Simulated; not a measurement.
# TiPt (Pm-3m): a soft mode frozen in, part 2 of 3

Aim: this structure of TiPt (Pm-3m) is to be tested for unstable modes, and one is followed downhill.

DFT PBEsol, scalar-relativistic, plane waves, PAW; PAW set soft_1.

So far, highest frequency on the path or at a solved wavevector (cm⁻¹): step 2 (phonons on a q mesh) 246. Also lowest frequency on the path (cm⁻¹): step 2 -109.

### 5. Energy along the mode, all amplitudes (two of the runs are shown above)

An imaginary frequency means negative curvature, so the energy should fall and then rise again as anharmonic terms take over.

Numbers from this step:

```yaml
depth_at_the_lowest_point_sampled: 28.45 meV/atom
largest_atomic_shift_at_that_point: 0.22 Å
```

Table of energy from the parent by largest atomic shift:

| largest atomic shift (Å) | energy from the parent (meV/atom) |
| --- | --- |
| 0.000 | 0 |
| 0.040 | -3.62 |
| 0.080 | -12.6 |
| 0.140 | -27.2 |
| 0.220 | -28.5 |
| 0.320 | 24.0 |

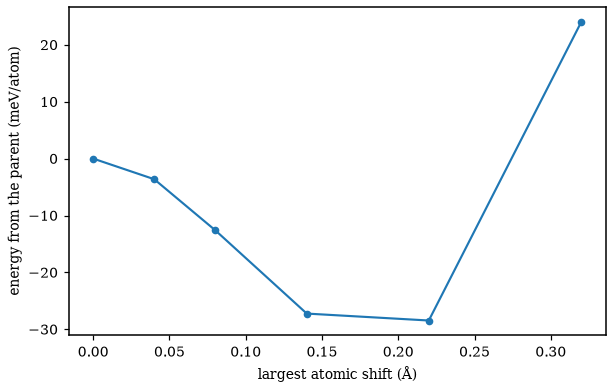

Energy from the parent, plotted against largest atomic shift.

Displacement at unit largest shift by atom:

| atom | x (Å) | y (Å) | z (Å) | size |
| --- | --- | --- | --- | --- |
| Ti1 | 0.000 | 0.585 | 0.585 | 0.827 |
| Ti2 | 0.000 | -0.585 | -0.585 | 0.827 |
| Pt3 | 0.000 | 0.707 | 0.707 | 1.000 |
| Pt4 | 0.000 | -0.707 | -0.707 | 1.000 |

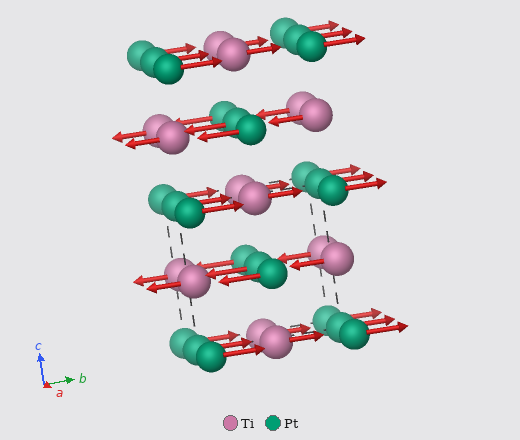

Displacement at unit largest shift as arrows, the longest 1.000 Å. 2×1×2 cells are drawn. Some periodic images of atoms are drawn too.

The lowest of the steps tried is at 0.22 Å, 28.5 meV/atom below the parent; the bottom of the well need not coincide with a step.

### 6. Relaxation from the frozen mode

Starting from the lowest point found, all atoms and the cell are let go, so that strain and other modes of the same symmetry can join in.

The input, input.yaml:

```yaml
crystal:
  lattice:
    - [-3.1398317154, 0.0, 0.0]
    - [0.0, -3.1398317154, -3.1398317154]
    - [0.0, -3.1398317154, 3.1398317154]
  atoms:
    - { symbol: Ti, position: [0.5, -0.0409982833, 0.5] }
    - { symbol: Ti, position: [0.5, 0.5409982833, 0.0] }
    - { symbol: Pt, position: [0.0, 0.4504548314, 0.5] }
    - { symbol: Pt, position: [0.0, 1.0495451686, 1.0] }
kpoints:
  mp_grid: { grid: [14, 10, 10] }
hamiltonian:
  xc: pbesol
  pseudopotentials: { kind: paw, paw: { folder: soft_1 }, xc_functional: pbe }
scf:
  occupations: { method: methfessel_paxton, width: 0.2 }
output:
  forces: true
  stress: true
  eigenvalues: true
relax:
  adjacent_minimum: "off"
  f_tol: 0.002
  max_steps: 120
  cell: { stress_tol: 0.03 }
```

On the command line:

```
$ dft run input.yaml --threads 4 --pin off --max-ram 10240MiB --backend cpu --events-out ev --progress --plain --runs-dir out
```

Numbers of over 12 decimals in the logs are rounded to 6 here.

The program printed:

```text
[...]
Crystal: 4 atoms, lattice volume = 61.908 Å³
Basis set: ecut = 420 eV, 1243 PW (Γ), exchange–correlation on 48×60×60 points (8 copies of the dense FFT grid, shifted against one another)
Bands: 36, of which v1, the nominal top of the filled ones, is band 30 counted from 1 (29 counted from 0)
Symmetry: 8 space group operations
[...]
k-points: 288 of 1400
[...]
SCF iter   1: F=—  HF=-29734.636244 eV  |F-HF|=—  |Δ(HF+E_count)|=         —  Δρ=3.59e-1  dr2=1.46e2  ethr=3.10e-3  ⟨swp⟩=3.1  Hψ=30587  notcnv=0
[...]
SCF iter   9: F=-29721.830786 eV  HF=-29721.830786 eV  |F-HF|=2.03e-8  |Δ(HF+E_count)|=   2.43e-8  S|Δr|=    0.00e0  Δρ=5.29e-6  dr2=2.45e-8  ethr=1.67e-10  ⟨swp⟩=4.8  Hψ=34760  notcnv=0
[...]
SCF 1 converged in 9 iterations: F = -29721.830786 eV  dr2 = 2.45e-8
[...]
relax step   1: F+E_penalty+E_count = -29721.83078561 eV  Δ(F+E_penalty+E_count) = +0.000e0 eV  max|allowed force component| = 2.587e-1 eV/Å  Δτ_max = 0.0000 Å  P = -0.979 GPa  Ω = 61.908 Å³  (9 SCF iters, dr2 threshold 1.00e-7 eV, accepted)
Crystal: 4 atoms, lattice volume = 60.933 Å³
Basis set: ecut = 420 eV, 1189 PW (Γ), exchange–correlation on 48×60×60 points (8 copies of the dense FFT grid, shifted against one another)
[...]
SCF iter   6: F=-29722.005717 eV  HF=-29722.005718 eV  |F-HF|=9.47e-8  |Δ(HF+E_count)|=   3.30e-7  S|Δr|=    0.00e0  Δρ=1.51e-5  dr2=1.50e-7  ethr=6.67e-10  ⟨swp⟩=6.2  Hψ=45643  notcnv=0
[...]
SCF 2 converged in 6 iterations: F = -29722.005717 eV  dr2 = 1.50e-7
relax step   2: F+E_penalty+E_count = -29722.00571749 eV  Δ(F+E_penalty+E_count) = -1.749e-1 eV  max|allowed force component| = 2.325e-1 eV/Å  Δτ_max = 0.0487 Å  P = +1.446 GPa  Ω = 60.933 Å³  energy of the carried Pulay correction = +3.303e-4 eV  (6 SCF iters, dr2 threshold 4.00e-7 eV, accepted)
Crystal: 4 atoms, lattice volume = 60.086 Å³
Basis set: ecut = 420 eV, 1177 PW (Γ), exchange–correlation on 48×60×60 points (8 copies of the dense FFT grid, shifted against one another)
[...]
SCF iter   6: F=-29722.201263 eV  HF=-29722.201263 eV  |F-HF|=2.84e-8  |Δ(HF+E_count)|=   9.17e-7  S|Δr|=    0.00e0  Δρ=1.82e-5  dr2=1.48e-7  ethr=6.67e-10  ⟨swp⟩=7.2  Hψ=47365  notcnv=0
SCF 3 converged in 6 iterations: F = -29722.201263 eV  dr2 = 1.48e-7
relax step   3: F+E_penalty+E_count = -29722.20126295 eV  Δ(F+E_penalty+E_count) = -1.955e-1 eV  max|allowed force component| = 5.054e-1 eV/Å  Δτ_max = 0.0233 Å  P = +3.336 GPa  Ω = 60.086 Å³  energy of the carried Pulay correction = +6.214e-4 eV  (6 SCF iters, dr2 threshold 4.00e-7 eV, accepted)
[... from here on, the SCF cycles and remarks between the steps are left out ...]
relax step   4: F+E_penalty+E_count = -29722.27989242 eV  Δ(F+E_penalty+E_count) = -7.863e-2 eV  max|allowed force component| = 4.103e-1 eV/Å  Δτ_max = 0.0522 Å  P = +6.339 GPa  Ω = 59.279 Å³  energy of the carried Pulay correction = +9.027e-4 eV  (6 SCF iters, dr2 threshold 4.00e-7 eV, accepted)
relax step   5: F+E_penalty+E_count = -29722.30288357 eV  Δ(F+E_penalty+E_count) = -2.299e-2 eV  max|allowed force component| = 4.677e-1 eV/Å  Δτ_max = 0.0858 Å  P = -3.045 GPa  Ω = 61.197 Å³  energy of the carried Pulay correction = +2.405e-4 eV  (6 SCF iters, dr2 threshold 4.00e-7 eV, accepted)
relax step   6: F+E_penalty+E_count = -29722.37593208 eV  Δ(F+E_penalty+E_count) = -7.305e-2 eV  max|allowed force component| = 5.579e-2 eV/Å  Δτ_max = 0.0559 Å  P = +0.925 GPa  Ω = 60.214 Å³  energy of the carried Pulay correction = +5.773e-4 eV  (6 SCF iters, dr2 threshold 4.00e-7 eV, accepted)
relax step   7: F+E_penalty+E_count = -29722.37650254 eV  Δ(F+E_penalty+E_count) = -5.705e-4 eV  max|allowed force component| = 1.730e-2 eV/Å  Δτ_max = 0.0055 Å  P = -0.728 GPa  Ω = 60.650 Å³  energy of the carried Pulay correction = +4.271e-4 eV  (5 SCF iters, dr2 threshold 4.00e-7 eV, accepted)
relax step   8: F+E_penalty+E_count = -29722.37717902 eV  Δ(F+E_penalty+E_count) = -6.765e-4 eV  max|allowed force component| = 7.020e-3 eV/Å  Δτ_max = 0.0037 Å  P = +0.152 GPa  Ω = 60.384 Å³  energy of the carried Pulay correction = +5.187e-4 eV  (5 SCF iters, dr2 threshold 4.00e-7 eV, accepted)
relax step   9: F+E_penalty+E_count = -29722.37722908 eV  Δ(F+E_penalty+E_count) = -5.006e-5 eV  max|allowed force component| = 4.625e-4 eV/Å  Δτ_max = 0.0014 Å  P = -0.000 GPa  Ω = 60.433 Å³  energy of the carried Pulay correction = +5.015e-4 eV  (4 SCF iters, dr2 threshold 2.05e-7 eV, accepted)
relax step  10: F+E_penalty+E_count = -29722.37717986 eV  Δ(F+E_penalty+E_count) = +4.922e-5 eV  max|allowed force component| = 2.961e-4 eV/Å  Δτ_max = 0.0000 Å  P = +0.031 GPa  Ω = 60.433 Å³  stress off target by 8.53e-2 GPa  SCF on the basis re-selected at this cell (its energy is not comparable with the rows above)  (7 SCF iters)
relax step  11: F+E_penalty+E_count = -29722.37718136 eV  Δ(F+E_penalty+E_count) = -1.500e-6 eV  max|allowed force component| = 5.512e-4 eV/Å  Δτ_max = 0.0001 Å  P = +0.002 GPa  Ω = 60.442 Å³  energy of the carried Pulay correction = -2.820e-6 eV  (4 SCF iters, dr2 threshold 1.82e-8 eV, accepted)
[...]
SCF iter   5: F=-29722.377184 eV  HF=-29722.377184 eV  |F-HF|=7.28e-12  |Δ(HF+E_count)|=  3.64e-12  S|Δr|=    0.00e0  Δρ=3.47e-8  dr2=6.20e-13  ethr=1.00e-12  ⟨swp⟩=4.0  Hψ=35694  notcnv=0
SCF 12 converged in 5 iterations: F = -29722.377184 eV  dr2 = 6.20e-13
relax step  12: F+E_penalty+E_count = -29722.37718440 eV  Δ(F+E_penalty+E_count) = -3.035e-6 eV  max|allowed force component| = 5.498e-4 eV/Å  Δτ_max = 0.0000 Å  P = +0.002 GPa  Ω = 60.442 Å³  stress off target by 1.82e-2 GPa  SCF on the basis re-selected at this cell (its energy is not comparable with the rows above)  (5 SCF iters)
basis re-selected at this cell: Δ(F+E_penalty+E_count) = -3.035e-6 eV, ΔP = -0.000 GPa vs the last step (what re-selecting the basis moved, of the pressure what is left beyond the Pulay correction that the steps carried, after the strain that the cell walked since its last selection, with what the two solves' SCF thresholds leave and, on support functions, any second-order correction that the steps lacked; it is no m [...]
SCF converged after 5 iterations
[...]
Free energy (F): -29722.377184 eV
[...]
Internal energy: -29722.377944 eV  (E = F + TS)
E sigma→0 (E₀):  -29722.377374 eV
Entropy (-TS):   0.000760 eV (0.190 meV/atom)
Fermi energy:    19.554399 eV
Step filling:    the computed levels leave a gap of 0.0043 eV = 0.0 smearing widths at the electron count; against every level under it full and every level over it empty, smearing changes F+E_penalty+E_count by +0.722 meV and its σ→0 estimate by +0.532 meV
[...]
--- Forces (eV/Å), atoms counted from 1 ---
  atom   1  Ti    -0.00000000    -0.00037435    -0.00037435
  atom   2  Ti     0.00000000     0.00037435     0.00037435
  atom   3  Pt     0.00000000    -0.00054980    -0.00054980
  atom   4  Pt    -0.00000000     0.00054980     0.00054980
  max |Σ_I F_I| component: 0.00e0 eV/Å
--- Stress (GPa, compression-positive) ---
        0.018216      -0.000000       0.000000
       -0.000000      -0.006172      -0.000595
        0.000000      -0.000595      -0.006172
  P = ⅓ Tr σ = 0.0020 GPa (0.020 kbar)
--- Band table (eV; the first three rows and the last of 288) ---
  k-point 0: bands = [... 26 lower, 17.3638, 17.4888, 18.5101, 19.3118, 19.3608, 19.5384, 20.2928, 21.4818, ... 2 higher]
  k-point 1: bands = [... 26 lower, 17.3491, 17.5307, 18.8558, 19.0717, 19.2809, 19.5865, 20.3444, 21.5074, ... 2 higher]
  k-point 2: bands = [... 26 lower, 17.3182, 17.6234, 18.6566, 19.1736, 19.5075, 19.5405, 20.4693, 21.5298, ... 2 higher]
  k-point 287: bands = [... 26 lower, 20.0079, 20.0079, 20.2178, 20.2178, 20.7390, 20.7390, 20.8684, 20.8684, ... 2 higher]
--- Relaxed structure (10 steps of the walk, 10 accepted, 2 SCFs on fresh bases) ---
  F+E_penalty+E_count = -29722.37718440 eV   max|allowed force component| = 5.498e-4 eV/Å   (the final SCF, on the basis selected at the relaxed cell)
  cell:  # Å, volume = 60.4422 Å³
    - [-2.738658, 0, 0]
    - [0, -3.411411, -3.411411]
    - [0, -3.234735, 3.234735]
  atoms:
    - { symbol: Ti, position: [0.5, -0.053696, 0.500000] }
    - { symbol: Ti, position: [0.5, 0.553696, 5.551115123125783e-17] }
    - { symbol: Pt, position: [0, 0.437011, 0.500000] }
    - { symbol: Pt, position: [0, 1.062989, 1.0] }
```

The job ended after 93 s (4 threads of Arm Neoverse V2, shared host; peak memory 0.76 GiB; 6 min of CPU time).

The steps of the relaxation:

| step | energy less that of the first step (eV) | largest force component (eV/Å) | pressure (GPa) | volume (Å³) |
| --- | --- | --- | --- | --- |
| 1 | 0.0000 | 0.2587 | -0.98 | 61.91 |
| 2 | -0.1749 | 0.2325 | 1.45 | 60.93 |
| 3 | -0.3705 | 0.5054 | 3.34 | 60.09 |
| 4 | -0.4491 | 0.4103 | 6.34 | 59.28 |
| 5 | -0.4721 | 0.4677 | -3.05 | 61.20 |
| 6 | -0.5451 | 0.0558 | 0.92 | 60.21 |
| 7 | -0.5457 | 0.0173 | -0.73 | 60.65 |
| 8 | -0.5464 | 0.0070 | 0.15 | 60.38 |
| 9 | -0.5464 | 0.0005 | 0.00 | 60.43 |
| 10* | -0.5464 | 0.0003 | 0.03 | 60.43 |
| 11 | -0.5464 | 0.0006 | 0.00 | 60.44 |
| 12* | -0.5464 | 0.0006 | 0.00 | 60.44 |

Relaxation steps marked * repeat the geometry before them on a plane-wave basis chosen anew for their cell, so energy and pressure can jump there.

Forces are held to the 8 operations that the run works with; a distortion that breaks them can't arise in this run.

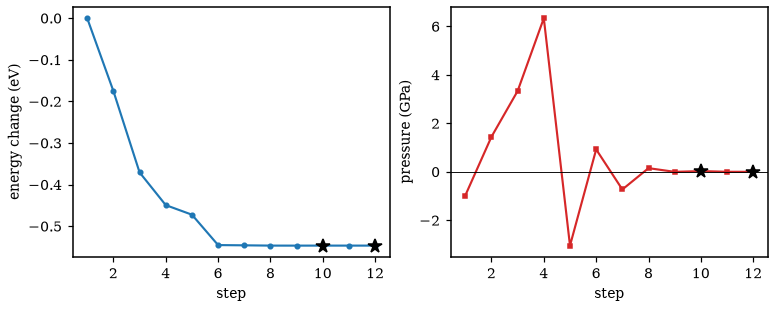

Energy and pressure along the relaxation. Stars mark steps on a basis chosen anew.

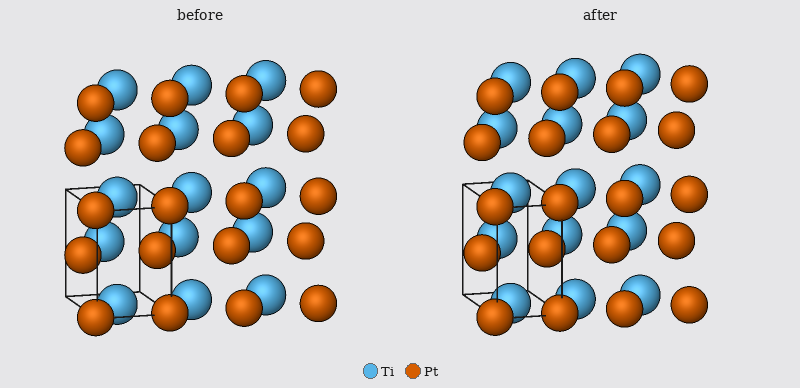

Before and after, at one scale.

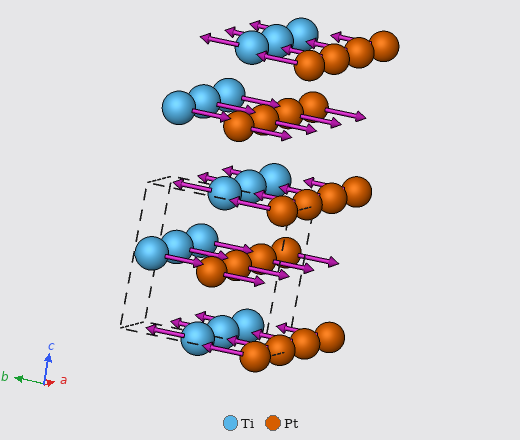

Displacements in the relaxation, exaggerated, measured against the changing cell; the longest in the cell stands for 0.06 Å. 3×1×2 cells are drawn. Some periodic images of atoms are drawn too.

| cell as run | before | after | change |
| --- | --- | --- | --- |
| a (Å) | 3.140 | 2.739 | -12.8 % |
| b (Å) | 4.440 | 4.824 | +8.6 % |
| c (Å) | 4.440 | 4.575 | +3.0 % |
| volume (Å³/atom) | 15.48 | 15.11 | -2.4 % |

The atoms that moved most (Å, as changes of fractional coordinates times the final cell):

| atom | dx | dy | dz | length |
| --- | --- | --- | --- | --- |
| Pt3 | 0.000 | 0.046 | 0.046 | 0.065 |
| Pt4 | 0.000 | -0.046 | -0.046 | 0.065 |
| Ti2 | 0.000 | -0.043 | -0.043 | 0.061 |
| Ti1 | 0.000 | 0.043 | 0.043 | 0.061 |

The relaxed structure:

```cif
data_structure
_symmetry_space_group_name_H-M 'P 1'
_symmetry_Int_Tables_number 1
_cell_length_a 2.7387
_cell_length_b 4.8245
_cell_length_c 4.5746
_cell_angle_alpha 90.000
_cell_angle_beta 90.000
_cell_angle_gamma 90.000
_cell_volume 60.44
loop_
_atom_site_label
_atom_site_type_symbol
_atom_site_fract_x
_atom_site_fract_y
_atom_site_fract_z
_atom_site_occupancy
Ti1 Ti 0.50000 0.94630 0.50000 1
Ti2 Ti 0.50000 0.55370 0.00000 1
Pt3 Pt 0.00000 0.43701 0.50000 1
Pt4 Pt 0.00000 0.06299 0.00000 1
```

Numbers from this step:

| Quantity | Value |
| --- | --- |
| pressure | 0.001957 GPa |
| volume per atom | 15.11 Å³ |

The distorted start has space group Pmma; the relaxation ends in Pmma.

### 7. The new phase in its own primitive cell

The relaxed structure is symmetrised, reduced to its primitive cell and relaxed tightly, as its phonons need.

input.yaml, the sections that differ from step 6:

```yaml
crystal:
  lattice:
    - [4.574606189, 0.0, 0.0]
    - [0.0, 2.7386577082, 0.0]
    - [0.0, 0.0, 4.8244635977]
  atoms:
    - { symbol: Ti, position: [0.25, 0.5, 0.6963042748] }
    - { symbol: Ti, position: [0.75, 0.5, 0.3036957252] }
    - { symbol: Pt, position: [0.25, 0.0, 0.1870105944] }
    - { symbol: Pt, position: [0.75, 0.0, 0.8129894056] }
kpoints:
  mp_grid: { grid: [10, 16, 10] }
relax:
  adjacent_minimum: "off"
  f_tol: 0.001
  max_steps: 60
  cell: { stress_tol: 0.01 }
# hamiltonian, scf, output: as in step 6
```

The program printed:

```text
[...]
Crystal: 4 atoms, lattice volume = 60.442 Å³
Basis set: ecut = 420 eV, 1167 PW (Γ), exchange–correlation on 64×40×72 points (8 copies of the dense FFT grid, shifted against one another)
Bands: 36, of which v1, the nominal top of the filled ones, is band 30 counted from 1 (29 counted from 0)
Symmetry: 8 space group operations
[...]
k-points: 324 of 1600
[...]
--- Relaxed structure (3 steps of the walk, 3 accepted, 1 SCFs on fresh bases) ---
[...]
cell:  # Å, volume = 60.4389 Å³
    - [4.574432, 0.0, 0.0]
    - [0.0, 2.739361, 0.0]
    - [0.0, 0.0, 4.823144]
  atoms:
    - { symbol: Ti, position: [0.25, 0.5, 0.696280] }
    - { symbol: Ti, position: [0.75, 0.5, 0.303720] }
    - { symbol: Pt, position: [0.25, 0.0, 0.187037] }
    - { symbol: Pt, position: [0.75, 0.0, 0.812963] }
[key lines of the parts left out:]
SCF converged after 5 iterations
Free energy (F): -29722.377726 eV
Fermi energy:    19.552908 eV
P = ⅓ Tr σ = -0.0006 GPa (-0.006 kbar)
```

It took 32 s on 4 threads; peak memory 0.78 GiB; 2.1 min of CPU time.

Little changed from the start: no atom moved by 0.005 Å and no cell edge by 0.1 %.

Numbers from this step:

```yaml
pressure: -6.47e-4 GPa
```

The largest force component left is 0.22 meV/Å and the pressure is -0.001 GPa, within the tolerances set. The cell now holds 15.11 Å³/atom.

[end of part 2 of 3]

[Logs are printed without paths, hosts, clocks, repeated set-up lines and the standing remarks that a program may print on its own settings, such as how far it seeks lower states.]

[Hosts, paths, dates, database ids (printed as entryN), source tags and the programs' standing remarks are cut or masked in the printed files.]
